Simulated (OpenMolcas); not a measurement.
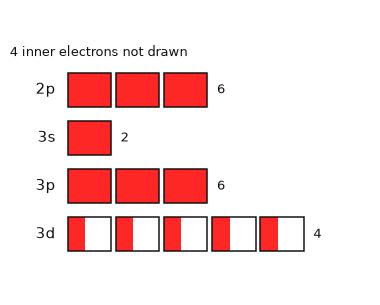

**Figure 1.** The outer shells of the leading configuration of the lowest level: a box for each of the 2l + 1 orbitals, shaded by the share of the shell that is filled, with the electron count at the right.

Run report: Mn³⁺, multiconfigurational calculation (part 1 of 2)

- system: Mn³⁺, among 5 point charges of −2 e at 1.77 Å, trigonal bipyramid (D3h), axial distortion 1.03, whose field is part of the energies.
- method: state-averaged CASSCF, active space 4 electrons in the shell 3d, basis ANO-RCC-VDZP, DKH2 scalar Hamiltonian, spin-orbit coupling by RASSI with atomic mean-field integrals (OpenMolcas)

**Input file**
```
&GATEWAY
Coord
1

Mn 0.0 0.0 0.0
Basis=ANO-RCC-VDZP
Group=NoSym
NoMove
AngMom=0.0 0.0 0.0
AMFI
XField
5 Angstrom 0
1.770000 0.000000 0.000000 -2.000000
-0.885000 1.532865 0.000000 -2.000000
-0.885000 -1.532865 0.000000 -2.000000
0.000000 0.000000 1.823100 -2.000000
0.000000 0.000000 -1.823100 -2.000000
&SEWARD
&RASSCF
FileOrb=start.orb
Symmetry=1
Spin=5
nActEl=4 0 0
Inactive=9
Ras2=5
CIRoot=5 5 1
SDav=5
CIMx=300
Iter=120 100
PrWF=0.3
OrbListing=Nothing
MaxOrb=0
>>> COPY $Project.JobIph JOB001
&RASSCF
FileOrb=start.orb
Symmetry=1
Spin=3
nActEl=4 0 0
Inactive=9
Ras2=5
CIRoot=45 45 1
SDav=45
CIMx=300
Iter=120 100
PrWF=0.3
OrbListing=Nothing
MaxOrb=0
>>> COPY $Project.JobIph JOB002
&RASSCF
FileOrb=start.orb
Symmetry=1
Spin=1
nActEl=4 0 0
Inactive=9
Ras2=5
CIRoot=50 50 1
SDav=50
CIMx=300
Iter=120 100
PrWF=0.3
OrbListing=Nothing
MaxOrb=0
>>> COPY $Project.JobIph JOB003
&RASSI
NrOfJobIphs=3 5 45 50
1 2 3 4 5
1 2 3 4 5 6 7 8 9 10 11 12 13 14 15 16 17 18 19 20 21 22 23 24 25 26 27
28 29 30 31 32 33 34 35 36 37 38 39 40 41 42 43 44 45
1 2 3 4 5 6 7 8 9 10 11 12 13 14 15 16 17 18 19 20 21 22 23 24 25 26 27
28 29 30 31 32 33 34 35 36 37 38 39 40 41 42 43 44 45 46 47 48 49 50
IphNames
JOB001
JOB002
JOB003
EJob
SpinOrbit
DIPRint=1.0
SOCoupling=1000.0
Subsets=2
Property=9
'ANGMOM' 1 'ANGMOM' 2 'ANGMOM' 3 'MLTPL  1' 1 'MLTPL  1' 2 'MLTPL  1' 3
'AMFI' 1 'AMFI' 2 'AMFI' 3
SOProperty=3
'ANGMOM' 1 'ANGMOM' 2 'ANGMOM' 3
```

The file start.orb holds starting orbitals from an earlier step. A driver script formed the levels outside the program, from RASSI's spin-orbit matrix and the active-space energies, averaged over the components of each term or state.

Command:
```bash
OMP_NUM_THREADS=1 MOLCAS_MEM=1689 MOLCAS_PROJECT=a pymolcas a.inp > a.log  # once for each step of the input, in one work folder
```

**Log (extracts)**
```
--- SEWARD ---
Basis set label: MN.ANO-RCC...5S4P2D1F.

      Electronic valence basis set:
      ------------------
      Associated Effective Charge  25.000000 au
      Associated Actual Charge     25.000000 au
      Nuclear Model: Point charge

      Shell  nPrim  nBasis  Cartesian Spherical Contaminant
         s      21       5        X
         p      15       4        X
         d      10       2                 X
         f       6       1                 X
                  Relativistic Douglas-Kroll-Hess integrals:
                    - DKH order of Hamiltonian: 2
                    - DKH order of Properties : 0
                  Atomic mean-field integrals
--- RASSCF ---
Wave function specifications:
      -----------------------------

      Number of closed shell electrons          18
      Number of electrons in active shells       4
      Max number of holes in RAS1 space          0
      Max nr of electrons in RAS3 space          0
      Number of inactive orbitals                9
      Number of active orbitals                  5
      Number of secondary orbitals              20
      Spin quantum number                      2.0
      State symmetry                             1
Orbital specifications:
      -----------------------

      Symmetry species                           1
                                                 a
      Frozen orbitals                            0
      Inactive orbitals                          9
      Active orbitals                            5
      RAS1 orbitals                              0
      RAS2 orbitals                              5
      RAS3 orbitals                              0
      Secondary orbitals                        20
      Deleted orbitals                           0
      Number of basis functions                 34
      Number of CSFs                             5
      Number of root(s) required                 5
      Iter CI   SX   CI       RASSCF       Energy    max ROT     max BLB   max BLB  Level Ln srch  Step   QN
          iter iter root      energy       change     param      element    value   shift minimum  type update
 Nr of preliminary CI iterations:   1
      Total energies have been shifted. Add                -1000.00 au
        1   1    8    0  -164.10066090    0.00E+00  -1.75E-01*   9  22 1 -3.42E-01*  0.21   0.00    SX    NO
        2   1    9    0  -164.26046673   -1.60E-01* -3.76E-02    8  21 1  1.97E-01*  0.45   0.00    SX    NO
        3   1    8    0  -164.27583541   -1.54E-02* -1.61E-02    9  22 1 -4.13E-02*  0.36   0.00    SX    NO
        4   1    8    0  -164.27723321   -1.40E-03* -4.91E-03    8  21 1  1.91E-02*  0.39   0.00    SX    NO
        5   1    8    0  -164.27741089   -1.78E-04* -1.38E-03    9  22 1 -5.93E-03*  0.38   0.75    QN   YES
        6   1    6    0  -164.27743510   -2.42E-05*  1.58E-04    7  14 1  2.82E-04*  0.39   1.02    QN   YES
        7   1    6    0  -164.27743531   -2.06E-07*  6.44E-05    7  14 1  1.07E-04*  0.39   1.41    LS   YES
        8   1    6    0  -164.27743533   -1.88E-08* -1.99E-05    8  10 1 -3.58E-05   0.39   1.00    QN   YES
        9   1    4    0  -164.27743533   -3.73E-09   4.74E-06    7  14 1  1.08E-05   0.39   1.17    QN   YES
      Convergence after  9 iterations
       10   1    4    0  -164.27743533   -1.86E-10   4.74E-06    8  21 1 -1.97E-06   0.39   1.17    QN   YES
      Natural orbitals and occupation numbers for root  1
      sym 1:   1.000000   1.000000   0.000000   1.000000   1.000000
      Natural orbitals and occupation numbers for root  2
      sym 1:   1.000000   1.000000   1.000000  -0.000000   1.000000
      Natural orbitals and occupation numbers for root  3
      sym 1:   1.000000  -0.000000   1.000000   1.000000   1.000000
::    RASSCF root number  1 Total energy:  -1164.29841660
::    RASSCF root number  2 Total energy:  -1164.27238596
::    RASSCF root number  3 Total energy:  -1164.27238596
::    RASSCF root number  4 Total energy:  -1164.27199407
::    RASSCF root number  5 Total energy:  -1164.27199407
--- RASSCF ---
Wave function specifications:
      -----------------------------

      Number of closed shell electrons          18
      Number of electrons in active shells       4
      Max number of holes in RAS1 space          0
      Max nr of electrons in RAS3 space          0
      Number of inactive orbitals                9
      Number of active orbitals                  5
      Number of secondary orbitals              20
      Spin quantum number                      1.0
      State symmetry                             1
Orbital specifications:
      -----------------------

      Symmetry species                           1
                                                 a
      Frozen orbitals                            0
      Inactive orbitals                          9
      Active orbitals                            5
      RAS1 orbitals                              0
      RAS2 orbitals                              5
      RAS3 orbitals                              0
      Secondary orbitals                        20
      Deleted orbitals                           0
      Number of basis functions                 34
      Number of CSFs                            45
      Number of root(s) required                45
      Iter CI   SX   CI       RASSCF       Energy    max ROT     max BLB   max BLB  Level Ln srch  Step   QN
          iter iter root      energy       change     param      element    value   shift minimum  type update
 Nr of preliminary CI iterations:   1
      Total energies have been shifted. Add                -1000.00 au
        1   1    8    0  -164.11472368    0.00E+00  -1.53E-02   12  25 1 -1.81E-02*  0.37   0.00    SX    NO
        2   1    8    0  -164.11599496   -1.27E-03*  1.70E-03    8  20 1 -1.84E-02*  0.35   0.00    SX    NO
        3   1    8    0  -164.11611011   -1.15E-04*  1.66E-03    9  22 1  2.44E-03*  0.36   0.00    SX    NO
        4   1    7    0  -164.11612291   -1.28E-05*  3.40E-04    8  20 1 -1.99E-03*  0.36   0.00    SX    NO
        5   1    7    0  -164.11612449   -1.58E-06*  1.49E-04    7  21 1  4.80E-04*  0.36   0.76    QN   YES
        6   1    5    0  -164.11612472   -2.37E-07* -2.79E-05    9  19 1  2.87E-05   0.36   1.05    QN   YES
        7   1    4    0  -164.11612473   -3.74E-09  -7.87E-06    9  22 1 -1.07E-05   0.36   1.24    QN   YES
      Convergence after  7 iterations
        8   1    4    0  -164.11612473   -2.01E-10  -7.87E-06    7  23 1 -5.63E-07   0.36   1.24    QN   YES
      Natural orbitals and occupation numbers for root  1
      sym 1:   0.708350   1.273663   0.035974   0.708350   1.273663
      Natural orbitals and occupation numbers for root  2
      sym 1:   0.709205   1.272265   0.037060   0.709205   1.272265
      Natural orbitals and occupation numbers for root  3
      sym 1:   0.940598   0.999598   0.118824   0.940578   1.000402
::    RASSCF root number  1 Total energy:  -1164.19027460
::    RASSCF root number  2 Total energy:  -1164.19004298
::    RASSCF root number  3 Total energy:  -1164.18767170
::    RASSCF root number  4 Total energy:  -1164.18767170
::    RASSCF root number  5 Total energy:  -1164.17838377
::    RASSCF root number  6 Total energy:  -1164.17838377
::    RASSCF root number  7 Total energy:  -1164.17820103
::    RASSCF root number  8 Total energy:  -1164.17820103
::    RASSCF root number  9 Total energy:  -1164.17445178
::    RASSCF root number 10 Total energy:  -1164.16927616
::    RASSCF root number 11 Total energy:  -1164.16731043
::    RASSCF root number 12 Total energy:  -1164.16731043
::    RASSCF root number 13 Total energy:  -1164.15973123
::    RASSCF root number 14 Total energy:  -1164.15973123
::    RASSCF root number 15 Total energy:  -1164.15929386
::    RASSCF root number 16 Total energy:  -1164.15850330
::    RASSCF root number 17 Total energy:  -1164.15850330
::    RASSCF root number 18 Total energy:  -1164.15420252
::    RASSCF root number 19 Total energy:  -1164.15420252
::    RASSCF root number 20 Total energy:  -1164.15277216
::    RASSCF root number 21 Total energy:  -1164.15270540
::    RASSCF root number 22 Total energy:  -1164.14557722
::    RASSCF root number 23 Total energy:  -1164.14557722
::    RASSCF root number 24 Total energy:  -1164.14257130
::    RASSCF root number 25 Total energy:  -1164.14257130
::    RASSCF root number 26 Total energy:  -1164.13903776
::    RASSCF root number 27 Total energy:  -1164.13903776
::    RASSCF root number 28 Total energy:  -1164.12996350
::    RASSCF root number 29 Total energy:  -1164.12610662
::    RASSCF root number 30 Total energy:  -1164.12603917
--- RASSCF ---
Wave function specifications:
      -----------------------------

      Number of closed shell electrons          18
      Number of electrons in active shells       4
      Max number of holes in RAS1 space          0
      Max nr of electrons in RAS3 space          0
      Number of inactive orbitals                9
      Number of active orbitals                  5
      Number of secondary orbitals              20
      Spin quantum number                      0.0
      State symmetry                             1
Orbital specifications:
      -----------------------

      Symmetry species                           1
                                                 a
      Frozen orbitals                            0
      Inactive orbitals                          9
      Active orbitals                            5
      RAS1 orbitals                              0
      RAS2 orbitals                              5
      RAS3 orbitals                              0
      Secondary orbitals                        20
      Deleted orbitals                           0
      Number of basis functions                 34
      Number of CSFs                            50
      Number of root(s) required                50
      Iter CI   SX   CI       RASSCF       Energy    max ROT     max BLB   max BLB  Level Ln srch  Step   QN
          iter iter root      energy       change     param      element    value   shift minimum  type update
 Nr of preliminary CI iterations:   1
      Total energies have been shifted. Add                -1000.00 au
        1   1    7    0  -164.03617380    0.00E+00  -6.09E-03   12  25 1 -8.24E-03*  0.35   0.00    SX    NO
        2   1    8    0  -164.03649362   -3.20E-04*  8.78E-04    8  20 1 -9.50E-03*  0.34   0.00    SX    NO
        3   1    7    0  -164.03652431   -3.07E-05* -6.61E-04    9  22 1  1.44E-03*  0.34   0.00    SX    NO
        4   1    6    0  -164.03652798   -3.67E-06* -1.77E-04    7  21 1 -1.10E-03*  0.34   0.00    SX    NO
        5   1    7    0  -164.03652847   -4.90E-07* -6.19E-05    9  22 1  2.91E-04*  0.34   0.74    QN   YES
        6   1    6    0  -164.03652855   -8.06E-08* -1.38E-05    9  19 1  1.52E-05   0.34   1.04    QN   YES
        7   1    4    0  -164.03652855   -1.07E-09  -5.36E-06    9  22 1 -5.74E-06   0.34   1.29    QN   YES
      Convergence after  7 iterations
        8   1    4    0  -164.03652855   -7.41E-11  -5.36E-06   12  15 1  3.30E-07   0.34   1.29    QN   YES
      Natural orbitals and occupation numbers for root  1
      sym 1:   1.000620   0.999353   0.000054   0.999353   1.000620
      Natural orbitals and occupation numbers for root  2
      sym 1:   1.000000   0.999997   0.000006   0.999997   1.000000
      Natural orbitals and occupation numbers for root  3
      sym 1:   0.620842   1.340678   0.076960   0.620842   1.340678
::    RASSCF root number  1 Total energy:  -1164.14138067
::    RASSCF root number  2 Total energy:  -1164.14137282
::    RASSCF root number  3 Total energy:  -1164.13712939
::    RASSCF root number  4 Total energy:  -1164.13306285
::    RASSCF root number  5 Total energy:  -1164.13306285
::    RASSCF root number  6 Total energy:  -1164.13231800
::    RASSCF root number  7 Total energy:  -1164.13214269
::    RASSCF root number  8 Total energy:  -1164.12450517
::    RASSCF root number  9 Total energy:  -1164.12450517
::    RASSCF root number 10 Total energy:  -1164.12084697
::    RASSCF root number 11 Total energy:  -1164.12084697
::    RASSCF root number 12 Total energy:  -1164.11828509
::    RASSCF root number 13 Total energy:  -1164.11828509
::    RASSCF root number 14 Total energy:  -1164.11396332
::    RASSCF root number 15 Total energy:  -1164.11396332
::    RASSCF root number 16 Total energy:  -1164.10969456
::    RASSCF root number 17 Total energy:  -1164.10654042
::    RASSCF root number 18 Total energy:  -1164.10626231
::    RASSCF root number 19 Total energy:  -1164.10204949
::    RASSCF root number 20 Total energy:  -1164.10204949
::    RASSCF root number 21 Total energy:  -1164.08375245
::    RASSCF root number 22 Total energy:  -1164.08375245
::    RASSCF root number 23 Total energy:  -1164.07879111
::    RASSCF root number 24 Total energy:  -1164.07879110
::    RASSCF root number 25 Total energy:  -1164.07627014
::    RASSCF root number 26 Total energy:  -1164.07131829
::    RASSCF root number 27 Total energy:  -1164.06003128
::    RASSCF root number 28 Total energy:  -1164.06003128
::    RASSCF root number 29 Total energy:  -1164.05226183
::    RASSCF root number 30 Total energy:  -1164.05205354
```

(Continued in part 2.) Outcome of the run: converged.

Cost: the OpenMolcas run behind this took 30 s of wall time on one thread of Intel Xeon Platinum 8488C (Sapphire Rapids). The host was shared, so the time is rough.
